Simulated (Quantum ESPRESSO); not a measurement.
# HfBe₅ seen along its three axes

HfBe₅ in the hexagonal space group P6/mmm; a = 4.530 Å and c = 3.444 Å. This is the relaxed structure, by PBE in Quantum ESPRESSO.

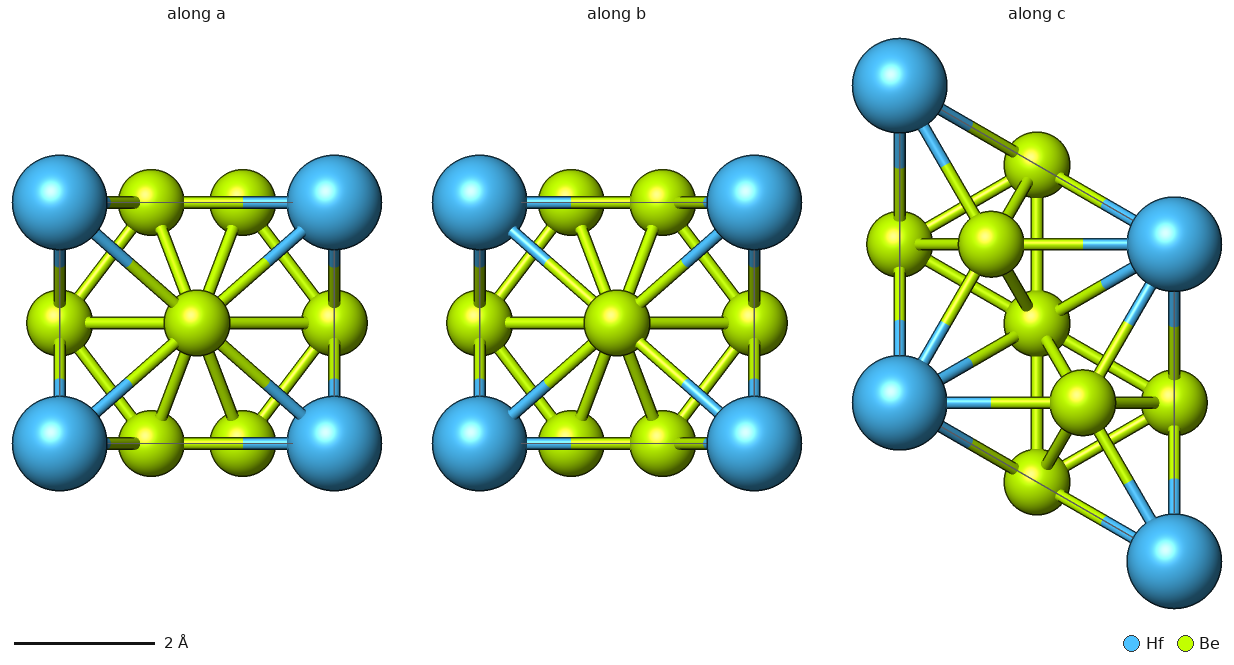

Down c the outline of the cell is a rhombus with angles of 60° and 120°, 4.53 Å on a side. The other two views show the cell's height c = 3.44 Å.

Atoms that lie behind one another merge in such a view: the 17 balls drawn show at 11 places down a, 11 places down b and 11 places down c.

The structure is taken as given: this run doesn't tell whether it is the form that the compound takes at room conditions.

Run time: 60 s on 4 MPI ranks of Arm Neoverse V1, shared host (Quantum ESPRESSO's pw.x, cell relaxation, PBE, HfBe5, 6 atoms, k-mesh 6×6×8, cutoff 884.4 eV).

[This study's Quantum ESPRESSO runs used version 7.5.]
